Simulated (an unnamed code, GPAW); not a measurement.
## Optical spectrum of Au3SeI (model structure), level by level

Aim: to see which settings the spectrum of Au3SeI (model structure) depends on. The cell was made here by substitution or stacking, whether or not such a phase is known. It was built so: All Ag replaced by Au and S replaced by Se in the Pm-3m structure of Ag3SI. The cell is first relaxed with the unnamed code.

Main program and level: GPAW 26.7.0; DFT, PBE, plane-wave PAW (GPAW data sets), scalar-relativistic, RPA, optical limit.

## 1. Starting point

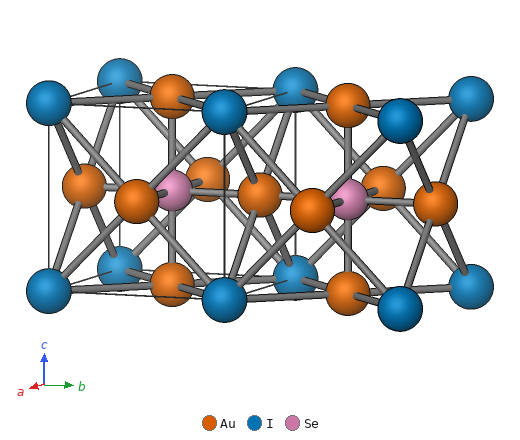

Start, viewed slightly off an axis; gold orange, iodine blue, selenium pink. 1×2×1 cells are drawn. Some periodic images of atoms are drawn too.

## 2. Relaxation

Spectra hang on bond lengths, so the cell is first brought to its minimum.

This step: DFT, PBE, plane-wave PAW, default files, scalar-relativistic, relaxation (unnamed code).

input.yaml reads:

```yaml
crystal:
  lattice:
    - [4.81222091, 0.0, 0.0]
    - [0.0, 4.81222091, 0.0]
    - [0.0, 0.0, 4.81222091]
  atoms:
    - { symbol: Au, position: [0.5, 0.0, 0.5] }
    - { symbol: Au, position: [0.0, 0.5, 0.5] }
    - { symbol: Au, position: [0.5, 0.5, 0.0] }
    - { symbol: I, position: [0.0, 0.0, 0.0] }
    - { symbol: Se, position: [0.5, 0.5, 0.5] }
kpoints:
  mp_grid: { grid: [5, 5, 5] }
scf:
  occupations: { method: fermi_dirac, width: 0.05 }
hamiltonian:
  xc: pbe
output:
  forces: true
  stress: true
relax:
  f_tol: 0.02
  max_steps: 50
  cell: {}
```

Started as:

```bash
$ dft run input.yaml --threads 1 --pin off --max-ram 4096MiB --backend cpu --events-out ev --progress --plain --runs-dir out
```

Numbers of over 12 decimals in the logs are rounded to 6 here.

The log of the run:

```text
Engine: dft, x86_64-unknown-linux-gnu
Pseudopotentials: kind: paw
Pseudopotential: Au, paw, valence charge 19, recommended cutoff 420 eV (normal), Au.paw
Pseudopotential: I, paw, valence charge 17, recommended cutoff 420 eV (normal), I.paw
Pseudopotential: Se, paw, valence charge 16, recommended cutoff 420 eV (normal), Se.paw
Functional definition: PBE
  parameter kappa = 0.804
[...]
cell:  # Å, volume = 132.1666 Å³
    - [5.093784, 0, 0]
    - [0, 5.093784, 0.0]
    - [0, 0.0, 5.093784]
  atoms:
    - { symbol: Au, position: [0.500000, 0, 0.500000] }
    - { symbol: Au, position: [0, 0.500000, 0.500000] }
    - { symbol: Au, position: [0.500000, 0.500000, 0] }
    - { symbol: I, position: [0, 0, 0] }
    - { symbol: Se, position: [0.500000, 0.500000, 0.500000] }
[key lines of the parts left out:]
SCF converged after 9 iterations
Free energy (F): -52428.180870 eV
Fermi energy:    10.357555 eV
P = ⅓ Tr σ = -0.0076 GPa (-0.076 kbar)
```

It took 17 s on 1 thread of Intel Xeon Platinum 8559C (Emerald Rapids), shared host; peak memory 0.48 GiB.

Step by step:

| step | energy less that of the first step (eV) | largest force component (eV/Å) | pressure (GPa) | volume (Å³) |
| --- | --- | --- | --- | --- |
| 1 | 0.0000 | 0.0000 | 14.22 | 111.44 |
| 2 | -0.7439 | 0.0000 | 1.55 | 128.54 |
| 3 | -0.7587 | 0.0000 | 0.46 | 131.00 |
| 4 | -0.7600 | 0.0000 | -0.01 | 132.17 |
| 5* | -0.7638 | 0.0000 | -0.01 | 132.17 |

Relaxation steps marked * repeat the geometry before them on a plane-wave basis chosen anew for their cell, so energy and pressure can jump there.

The run keeps the 48 symmetry operations that it works with, so distortions that break them were not tested.

| conventional cell, symmetrised | before | after | change |
| --- | --- | --- | --- |
| a (Å) | 4.812 | 5.094 | +5.9 % |
| b (Å) | 4.812 | 5.094 | +5.9 % |
| c (Å) | 4.812 | 5.094 | +5.9 % |
| volume (Å³/atom) | 22.29 | 26.43 | +18.6 % |

The relaxed structure:

```xyz
5
Lattice="5.0938 0.0000 0.0000 0.0000 5.0938 0.0000 0.0000 0.0000 5.0938" Properties=species:S:1:pos:R:3 pbc="T T T"
Au    2.5469    0.0000    2.5469
Au    0.0000    2.5469    2.5469
Au    2.5469    2.5469    0.0000
I     0.0000    0.0000    0.0000
Se    2.5469    2.5469    2.5469
```

The relaxation ends with a pressure of -0.01 GPa.

## 3. Ground state

First the ground state: is it a metal or has it a gap?

This step: DFT, PBE, plane-wave PAW (GPAW data sets), scalar-relativistic, ground state (GPAW 26.7.0).

gs.py reads:

```python
from ase import Atoms
from ase.dft.bandgap import bandgap
from gpaw import GPAW, PW, FermiDirac

atoms = Atoms(['Au', 'Au', 'Au', 'I', 'Se'],
              cell=[[5.09378421, 0.00000000, 0.00000000],
                    [0.00000000, 5.09378421, 0.00000000],
                    [0.00000000, 0.00000000, 5.09378421]],
              scaled_positions=[[0.50000000, 1.00000000, 0.50000000],
                                [0.00000000, 0.50000000, 0.50000000],
                                [0.50000000, 0.50000000, 0.00000000],
                                [1.00000000, 1.00000000, 1.00000000],
                                [0.50000000, 0.50000000, 0.50000000]],
              pbc=[True, True, True])
atoms.calc = GPAW(mode=PW(500), xc='PBE', kpts={'size': (5, 5, 5), 'gamma': True},
                  occupations=FermiDirac(0.05), maxiter=150, txt='gs.txt')
print('energy (eV)', atoms.get_potential_energy())
print('Fermi level (eV)', atoms.calc.get_fermi_level())
print('valence electrons', atoms.calc.get_number_of_electrons())
print('gap (eV)', bandgap(atoms.calc, output=None)[0])
print('direct gap (eV)', bandgap(atoms.calc, direct=True, output=None)[0])
atoms.calc.write('gs.gpw')
```

Started as:

```bash
$ OMP_NUM_THREADS=1 python gs.py
```

The log of the run:

```text
__  _  _
 | _ |_)|_||  |
 |__||  | ||/\| - 26.7.0

Versions:
  Python: 3.12.14
  ASE:    3.29.0
  Numpy:  2.5.5
  Scipy:  1.18.1
  Libxc:  7.0.0

Input parameters:
  mode=PW(ecut=500.0),
  kpts=MonkhorstPack(size=(5, 5, 5), gamma=True),
  maxiter=150,
  occupations=Occupations(name='fermi-dirac', width=0.05, fixmagmom=False),
  xc=XC(name='PBE')

Diagonalizing LCAO Hamiltonian
Converting LCAO to pw mode
[...]
| band index |      eig [eV] | occ [0-2] |
|          0 |        -9.782 |     2.000 |
|        ... |               |           |
|         16 |         2.545 |     2.000 |
|         17 |         2.545 |     2.000 |
[...]
|         30 |        12.392 |     0.000 |
|         31 |        12.392 |     0.000 |

No gap
No difference between direct/indirect transitions

--- standard output ---
energy (eV) -12.695665
Fermi level (eV) 4.942096
valence electrons 46.0
gap (eV) 0.0
direct gap (eV) 0.0
[key lines of the parts left out:]
Converged in 9 steps
Free energy:     -12.705954
dipole moment: (7.779441, 42.183267, 7.779441)  # |e|*Ang
```

Read-outs, printed or worked out from the files:

| Quantity | Value |
| --- | --- |
| energy | -12.70 eV |
| Fermi energy | 4.942 eV |
| electrons | 46 |

There are states at the Fermi level within the smearing, so the occupations stay smeared and the carriers get a Drude term.

## 4. Bands for the response

The response needs many more empty bands than the density does.

This step: DFT, PBE, plane-wave PAW (GPAW data sets), scalar-relativistic, bands at fixed density (GPAW 26.7.0).

nscf.py reads:

```python
from ase.dft.bandgap import bandgap
from gpaw import GPAW, FermiDirac

calc = GPAW('gs.gpw').fixed_density(kpts={'size': (6, 6, 6), 'gamma': True}, nbands=72, convergence={'bands': 66},
                                    occupations=FermiDirac(0.05), txt='nscf.txt')
print('gap (eV)', bandgap(calc, output=None)[0])
print('direct gap (eV)', bandgap(calc, direct=True, output=None)[0])
print('top band over the Fermi level (eV)', min(calc.get_eigenvalues(kpt=k)[65] for k in range(len(calc.get_ibz_k_points()))) - calc.get_fermi_level())
calc.write('full.gpw', mode='all')
```

Started as:

```bash
$ OMP_NUM_THREADS=1 python nscf.py
```

The log of the run:

```text
Diagonalizing LCAO Hamiltonian
Converting LCAO to pw mode
convergence criteria:
- Maximum integral of absolute [eigenst]ate change: 4e-08 eV^2 / valence electron
maximum number of iterations: 150

SCF iterations
|iter     |      energy | eigst |  dens |
|iter:   1||             | +3.29 |       |
|iter:   2||             | +2.06 |       |
|iter:   3||             | +1.10 |       |
[...]
|iter:  23||             | -6.73 |       |
|iter:  24||             | -7.14 |       |
|iter:  25||             | -7.43c|       |
SCF steps: 25
  __  _  _
 | _ |_)|_||  |
 |__||  | ||/\| - 26.7.0

Versions:
  Python: 3.12.14
  ASE:    3.29.0
  Numpy:  2.5.5
  Scipy:  1.18.1
  Libxc:  7.0.0

Input parameters:
  mode=PW(ecut=500.0),
  convergence={'bands': 66},
  gpts=array([27, 27, 27]),
  kpts=MonkhorstPack(size=(6, 6, 6), gamma=True),
  maxiter=150,
  nbands=72,
  occupations=Occupations(name='fermi-dirac', width=0.05, fixmagmom=False),
  parallel={},
  xc=XC(name='PBE')

--- standard output ---
gap (eV) 0.0
direct gap (eV) 0.0
top band over the Fermi level (eV) 23.779759
```

## 5. Dielectric function, RPA

Transitions between filled and empty bands, summed over the zone, give the optical response, so mesh, band count and broadening shape it.

The induced potential is part of this response.

This step: DFT, PBE, plane-wave PAW (GPAW data sets), scalar-relativistic, RPA, optical limit (GPAW 26.7.0).

df.py reads:

```python
from gpaw.response.df import DielectricFunction

df = DielectricFunction('full.gpw', frequencies={'type': 'nonlinear', 'domega0': 0.03, 'omega2': 8},
                        ecut=30,
                        eta=0.2,
                        nbands=66,
                        rate=0.05,
                        txt='df.txt')
for direction in ['x']:
    df.get_dielectric_function(xc='RPA', direction=direction, filename=f'df_{direction}.csv')
```

Started as:

```bash
$ OMP_NUM_THREADS=1 python df.py
```

The log of the run:

```text
Using integrator: PointIntegrator
NonLinearFrequencyDescriptor(from 0.000 to 40.815 eV, 438 points)
Nonperiodic BCs:  [False False False]
Using integrator: PointIntegrator
NonLinearFrequencyDescriptor(from 0.000 to 40.815 eV, 438 points)
Nonperiodic BCs:  [False False False]
Using integrator: PointIntegrator

Calculating chi0 body with:
    Ground state adapter containing:
    Number of spins: 1
    Number of kpoints: 216
    Number of irreducible kpoints: 20
    Number of completely occupied states: 20
    Number of partially occupied states: 26

[...]
Integral kind: spectral function wings

Calculating drude chi0 with:
    Number of frequency points:438
    Plasma frequency decay rate: 0.05 eV

    Ground state adapter containing:
    Number of spins: 1
    Number of kpoints: 216
    Number of irreducible kpoints: 20
    Number of completely occupied states: 20
    Number of partially occupied states: 26

Symmetries of q_c:
    Direct symmetries (Uq -> q): 48
    Indirect symmetries (TUq -> q): 0
In total 48 allowed symmetries.

20 groups of equivalent kpoints. 90.740741% reduction.

Integral kind: intraband
Plasma frequency:
[[1.28+0.j 0.  +0.j 0.  +0.j]
 [0.  +0.j 1.28+0.j 0.  +0.j]
 [0.  +0.j 0.  +0.j 1.28+0.j]]
```

The Im ε, E ∥ x has structure finer than the step of the table below, so its rows give means over 0.5 eV, whole bins alone (the curve runs from 0.305 to 15.0 eV). Peaks (eV: height): 1.08: 12.9, 1.88: 12.7, 3.22: 8.97, 5.37: 6.81.

Sum at mesh points, not converged in k. Table of Im ε, E ∥ x by photon energy; means over each step:

```
photon energy (eV)  Im ε, E ∥ x
               1.0         11.3
               1.5         11.2
               2.0         12.5
               2.5         10.9
               3.0         7.92
               3.5         7.66
               4.0         7.25
               4.5         6.41
               5.0         5.74
               5.5         6.40
               6.0         5.30
               6.5         5.20
               7.0         4.01
               7.5         2.91
               8.0         2.27
               8.5         1.76
               9.0         1.49
               9.5         1.41
              10.0         1.51
              10.5         1.56
              11.0         1.32
              11.5         1.23
              12.0         1.04
              12.5        0.973
              13.0         1.04
              13.5         1.05
              14.0         1.04
              14.5         1.03
```

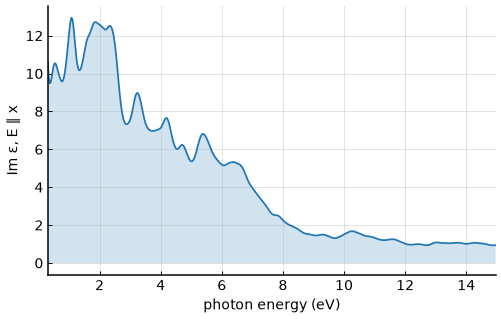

Im ε, E ∥ x, plotted against photon energy.

## 6. Fewer bands

Against step 5, at the same geometry, the band count changes.

How many empty bands does the window need?

Changes to df.py since step 5:

```diff
@@ -5,3 +5,3 @@
                         eta=0.2,
-                        nbands=66,
+                        nbands=37,
                         rate=0.05,
```

Started as:

```bash
$ OMP_NUM_THREADS=1 python df.py
```

The log of the run:

```text
Using integrator: PointIntegrator
NonLinearFrequencyDescriptor(from 0.000 to 27.467 eV, 379 points)
Nonperiodic BCs:  [False False False]
Using integrator: PointIntegrator
NonLinearFrequencyDescriptor(from 0.000 to 27.467 eV, 379 points)
Nonperiodic BCs:  [False False False]
Using integrator: PointIntegrator

Calculating chi0 body with:
    Ground state adapter containing:
    Number of spins: 1
    Number of kpoints: 216
    Number of irreducible kpoints: 20
    Number of completely occupied states: 20
    Number of partially occupied states: 26

[...]
Integral kind: spectral function wings

Calculating drude chi0 with:
    Number of frequency points:379
    Plasma frequency decay rate: 0.05 eV

    Ground state adapter containing:
    Number of spins: 1
    Number of kpoints: 216
    Number of irreducible kpoints: 20
    Number of completely occupied states: 20
    Number of partially occupied states: 26

Symmetries of q_c:
    Direct symmetries (Uq -> q): 48
    Indirect symmetries (TUq -> q): 0
In total 48 allowed symmetries.

20 groups of equivalent kpoints. 90.740741% reduction.

Integral kind: intraband
Plasma frequency:
[[1.28+0.j 0.  +0.j 0.  +0.j]
 [0.  -0.j 1.28+0.j 0.  +0.j]
 [0.  +0.j 0.  +0.j 1.28+0.j]]
```

The runs together. Im ε against photon energy; read off at these points:

```
photon energy (eV)  base run  fewer bands
               1.0      12.1         12.0
               1.9      12.7         12.6
               2.0      12.6         12.5
               3.0      7.58         7.56
               3.2      8.91         8.90
               4.0      7.14         7.12
               5.0      5.38         5.34
               5.4      6.81         6.79
               6.0      5.20         5.31
               7.0      3.97         4.09
               8.0      2.26            -
               9.0      1.47            -
              10.0      1.51            -
              11.0      1.33            -
              12.0      1.02            -
              13.0      1.09            -
              14.0      1.01            -
```

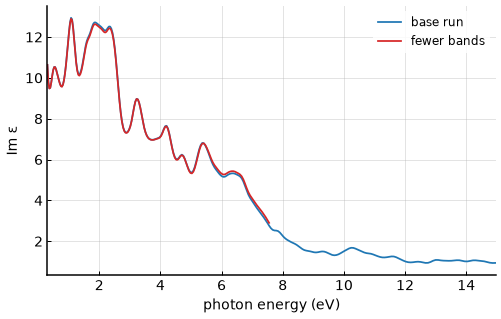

Im ε, plotted against photon energy.

The most distinct maxima of the Im ε (base run) lie at 1.08, 1.88, 3.22 and 5.37 eV, the highest at 1.08 eV.

## 7. ALDA kernel

ALDA on top of RPA lets exchange and correlation respond too.

This step: DFT, PBE, plane-wave PAW (GPAW data sets), scalar-relativistic, linear-response TDDFT with the ALDA kernel, optical limit (GPAW 26.7.0).

df.py reads:

```python
from gpaw.response.df import DielectricFunction

df = DielectricFunction('full.gpw', frequencies={'type': 'nonlinear', 'domega0': 0.03, 'omega2': 8},
                        ecut=30,
                        eta=0.2,
                        nbands=66,
                        rate=0.05,
                        txt='df.txt')
for direction in ['x']:
    df.get_dielectric_function(xc='ALDA', direction=direction, filename=f'df_{direction}.csv')
```

Started as:

```bash
$ OMP_NUM_THREADS=1 python df.py
```

The log of the run:

```text
Using integrator: PointIntegrator
NonLinearFrequencyDescriptor(from 0.000 to 40.815 eV, 438 points)
Nonperiodic BCs:  [False False False]
Using integrator: PointIntegrator
NonLinearFrequencyDescriptor(from 0.000 to 40.815 eV, 438 points)
Nonperiodic BCs:  [False False False]
Using integrator: PointIntegrator

Calculating chi0 body with:
    Ground state adapter containing:
    Number of spins: 1
    Number of kpoints: 216
    Number of irreducible kpoints: 20
    Number of completely occupied states: 20
    Number of partially occupied states: 26

[...]
Integral kind: spectral function wings

Calculating drude chi0 with:
    Number of frequency points:438
    Plasma frequency decay rate: 0.05 eV

    Ground state adapter containing:
    Number of spins: 1
    Number of kpoints: 216
    Number of irreducible kpoints: 20
    Number of completely occupied states: 20
    Number of partially occupied states: 26

Symmetries of q_c:
    Direct symmetries (Uq -> q): 48
    Indirect symmetries (TUq -> q): 0
In total 48 allowed symmetries.

20 groups of equivalent kpoints. 90.740741% reduction.

Integral kind: intraband
Plasma frequency:
[[1.28+0.j 0.  +0.j 0.  +0.j]
 [0.  +0.j 1.28+0.j 0.  +0.j]
 [0.  +0.j 0.  +0.j 1.28+0.j]]
```

The Im ε has structure finer than the step of the table below, so its rows give means over 1 eV, whole bins alone (the curve runs from 0.305 to 15.0 eV). Peaks (eV: height): base run 1.1: 12.9, 1.9: 12.7, 3.2: 8.97, 5.4: 6.81; ALDA kernel 1.1: 13.0, 1.9: 12.7, 3.2: 9.10, 5.4: 7.12.

The runs together. Table of Im ε by photon energy; means over each step:

| photon energy (eV) | base run | ALDA kernel |
| --- | --- | --- |
| 1 | 10.8 | 10.8 |
| 2 | 12.3 | 12.3 |
| 3 | 8.42 | 8.46 |
| 4 | 7.07 | 7.16 |
| 5 | 6.07 | 6.31 |
| 6 | 5.51 | 5.68 |
| 7 | 4.07 | 4.14 |
| 8 | 2.27 | 2.33 |
| 9 | 1.52 | 1.58 |
| 10 | 1.50 | 1.59 |
| 11 | 1.34 | 1.42 |
| 12 | 1.08 | 1.13 |
| 13 | 1.02 | 1.08 |
| 14 | 1.05 | 1.10 |

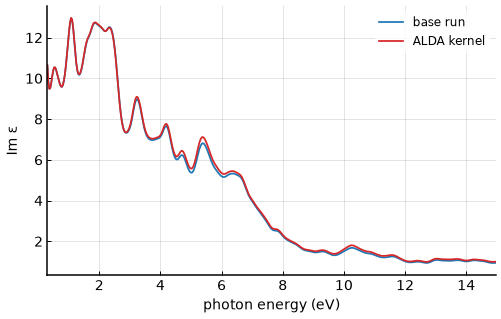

Im ε against photon energy.

[end of part 1 of 2]

[Machine, clock and banner lines and Python warnings are left out of the logs.]

[Logs are printed without paths, hosts, clocks, repeated set-up lines and the standing remarks that a program may print on its own settings, such as how far it seeks lower states.]

[Hosts, paths, dates, database ids (printed as entryN), source tags and the programs' standing remarks are cut or masked in the printed files.]
